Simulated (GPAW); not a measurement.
# The O K edge of BaTiO₃ with and without a core hole

Barioperovskite (BaTiO₃) (space group Amm2, No. 38), a = 3.986 Å, b = 5.674 Å and c = 5.690 Å. The absorbing O atom has two Ti at 1.93 to 2.09 Å as nearest neighbours. GPAW gave the spectrum, with LDA+U and dipole transitions into the empty bands. The lines are broadened by a Gaussian of 0.9 eV full width that widens to 3.5 eV at 25 eV.

Both curves are for the same site and scaled to the same mean over the first 18 eV, so a change of the whole doesn't show. Each counts energy from its own lowest empty level, which the hole pulls down as well. On this axis features above it can thus move up, and out of the first few eV.

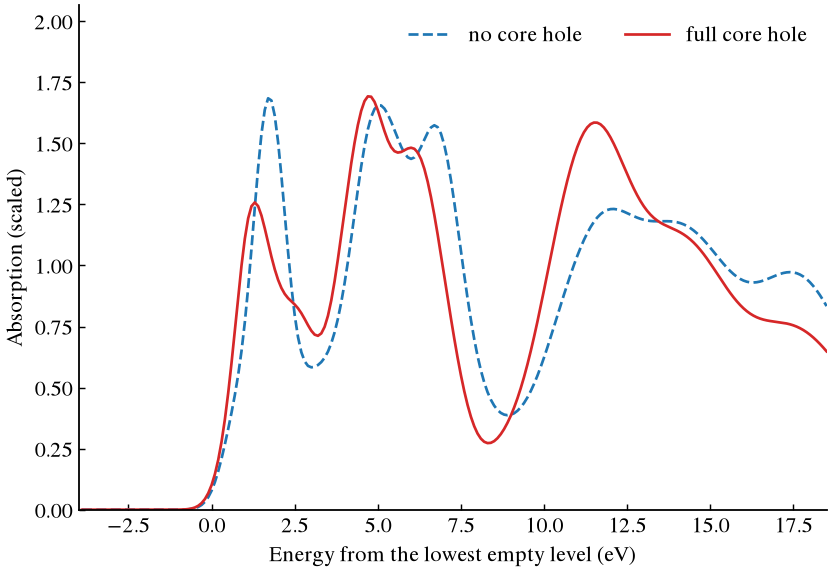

Point by point the curves differ by up to 38 % of the greatest height. The cell is small for a core hole: its images are 5.7 Å away. The crystal has two inequivalent O sites; this is the curve of one of them, while a measurement adds them all. BaTiO₃ takes this structure only under other conditions, such as another temperature or pressure, or with additions.

Values given without a source come from calculations.

Run times and hardware (GPAW, LDA+U, BaTiO3, cutoff 500 eV), all on 4 MPI ranks of Arm Neoverse V1, shared host:

| run | atoms | k-mesh | spectrum's k-mesh | empty bands | core hole | wall time |
| --- | --- | --- | --- | --- | --- | --- |
| SCF | 5 | 6×6×6 | – | – | – | 24 s |
| core-level spectrum | 5 | 6×6×6 | 6×6×6 | 47 | – | 51 s |
| core-level spectrum | 10 | 5×5×5 | 6×6×6 | 90 | FCH | 5.3 min |
